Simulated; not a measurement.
## C2H6N2: single-point calculation

System: C2H6N2, SMILES CN.C#N.
Method: RKS wB97M-V/def2-TZVPPD.

The geometry is a complex of two molecules. The geometry comes from this level: PBE0-D4/def2-TZVP.

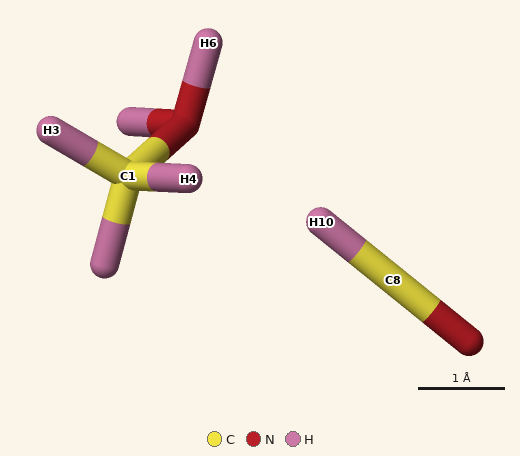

*The structure (stick view, seen at a tilt; atoms are numbered from 1 in the order of the input).*

Bond lengths as drawn: C–H 1.09 to 1.10 Å, C–N 1.15 to 1.46 Å and H–N 1.01 Å.

### Input file
```yaml
crystal:
  periodic: [false, false, false]
  atoms:
    - {symbol: C, position_ang: [0.428183, 0.133638, -1.256162]}
    - {symbol: N, position_ang: [-0.781204, 0.013471, -0.449568]}
    - {symbol: H, position_ang: [0.247659, 0.227761, -2.333502]}
    - {symbol: H, position_ang: [1.059660, -0.741763, -1.093206]}
    - {symbol: H, position_ang: [0.994993, 1.007525, -0.929538]}
    - {symbol: H, position_ang: [-1.319789, -0.795725, -0.733965]}
    - {symbol: H, position_ang: [-1.379471, 0.819754, -0.582770]}
    - {symbol: C, position_ang: [0.242232, -0.220372, 2.444016]}
    - {symbol: N, position_ang: [0.689221, -0.302432, 3.497661]}
    - {symbol: H, position_ang: [-0.181483, -0.141957, 1.437033]}
basis:
  gaussian: {orbitals: "def2-TZVPPD.json"}
hamiltonian: {xc: {name: wB97M-V}}
```

Run as:
```bash
dft run in.yaml --threads 4 --pin off --events-out ev --progress --plain --max-ram 9574MiB
```

### The program's output
```
Functional definition: wB97M-V
  name "wB97M-V"
  cite "Mardirossian & Head-Gordon, J. Chem. Phys. 144, 214110 (2016) doi:10.1063/1.4952647"
  cite "Becke, J. Chem. Phys. 107, 8554 (1997) doi:10.1063/1.475007"
  cite "Vydrov & Van Voorhis, J. Chem. Phys. 133, 244103 (2010) doi:10.1063/1.3521275"
  # Of w^i u^j: cxij and so on, Table III.
  parameter omega = 0.3/bohr
  parameter cx = 0.15
  parameter cx01 = 1.007
  parameter cx10 = 0.259
  parameter css00 = 0.443
  parameter css04 = -1.437
  parameter css10 = -4.535
  parameter css20 = -3.390
  parameter css43 = 4.278
  parameter cos00 = 1.000
  parameter cos10 = 1.358
  parameter cos20 = 2.924
  parameter cos21 = -8.812
  parameter cos60 = -1.390
  parameter cos61 = 9.142
  parameter b = 6.0
  parameter c = 0.01
  gx(w, u) = 1 - cx + cx01*u + cx10*w
  gss(w, u) = css00 + css04*u^4 + css10*w + css20*w^2 + css43*w^4*u^3
  gos(w, u) = cos00 + cos10*w + (cos20 + cos21*u)*w^2 + (cos60 + cos61*u)*w^6
  exchange = spin_sum(e_x_unif_sr(omega)*gx(b97_w, b97_u_x)) + cx*exact_x_sr(omega) + exact_x_lr(omega)
  correlation = spin_sum(e_c_pw_mod_same_spin*gss(b97_w, b97_u_same))
      + integral(e_c_pw_mod_opposite_spin*gos(b97_w_opposite, b97_u_opposite)) + vv10(b, c)
1060 factors; their error is unknown
328 factors; integrals over basis functions are off by at most 3.9e-5 eV
mean field evaluation 1: about -5144.8825 eV, gradient 5.5e1 eV
mean field evaluation 2: about -5144.6824 eV, gradient 5.6e1 eV
mean field evaluation 4: about -5150.7345 eV, gradient 3.1e0 eV
mean field evaluation 8: about -5150.7630 eV, gradient 5.4e-2 eV
mean field evaluation 16: about -5150.7478 eV, gradient 7.6e-5 eV
mean field -5150.74780323 eV, -189.2864904664 hartree, gradient 7.6e-5 eV, S^2 0.000000; 0 other end points of the search recorded, 0 dependent functions left out
reference -5150.74785922 eV, -189.2864925241 hartree; 16, 16 occupied and 234, 234 virtual orbitals, 1060 factors
Total energy: -5150.74785922 eV, -189.2864925241 hartree
```

### Results in brief

| quantity | value |
| --- | --- |
| outcome | converged |
| total energy | −5150.7479 eV |
| SCF solution under orbital rotations | stable |
| hardware | 4 threads of Arm Neoverse V2, 23 GiB of memory available, shared host |
| wall time | 5.5 s (CPU time 20 s) |
| peak memory | 0.55 GiB |
